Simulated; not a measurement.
# ZnSe: band gap under strain

Stilleite (ZnSe) in the cubic space group F4̄3m, a = 5.729 Å. The crystal was stretched or squeezed along [110] and left free in the directions perpendicular to that; bands by Quantum ESPRESSO with PBE. The gap is that between the band edges, searched over the whole zone.

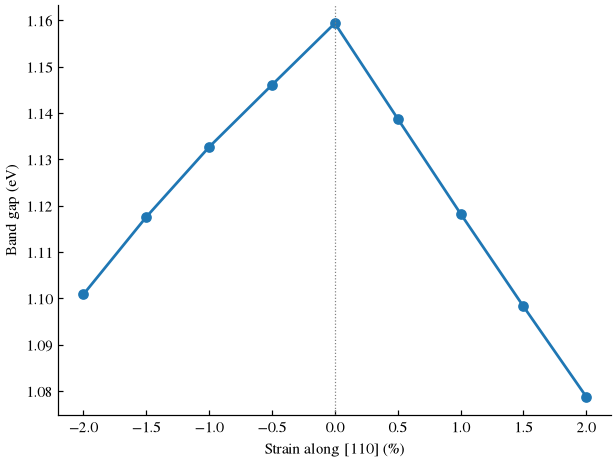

The gap is widest in the unstrained crystal, 1.16 eV, and narrows whichever way it is strained, by about 27 meV per percent of compression and 41 meV per percent of stretching at first. The kink at zero comes from the cubic symmetry: levels that coincide at rest part under strain, and one of them always moves into the gap. PBE as a rule gives gaps that are too small; their change with strain is more reliable. Spin–orbit coupling is left out.

Unless a measurement is named, the values are calculated.

Wall times in the study that this comes from, which may hold more runs than are used here (Quantum ESPRESSO's pw.x, PBE, ZnSe, 2 atoms, cutoff 86 Ry), all on 4 MPI ranks of Arm Neoverse V2, shared host:

| run | k-mesh | dense mesh | runs | wall time |
| --- | --- | --- | --- | --- |
| SCF | 6×6×6 | – | 3 | 5.4 to 7 s each |
| cell relaxation | 6×6×6 | – | 1 | 31 s |
| states at fixed density | 14×14×14 | 14×14×14 | 1 | 20 s |
| bands at fixed density | – | – | 18 | 10 to 22 s each |
| relaxation of atoms | 6×6×6 | – | 17 | 54 to 64 s each |
| states at fixed density | 8×8×8 | 8×8×8 | 8 | 19 s each |

Each time is that of one step. Some steps read the files of earlier runs, which need not all be listed here.

[This study's Quantum ESPRESSO runs used version 7.5.]
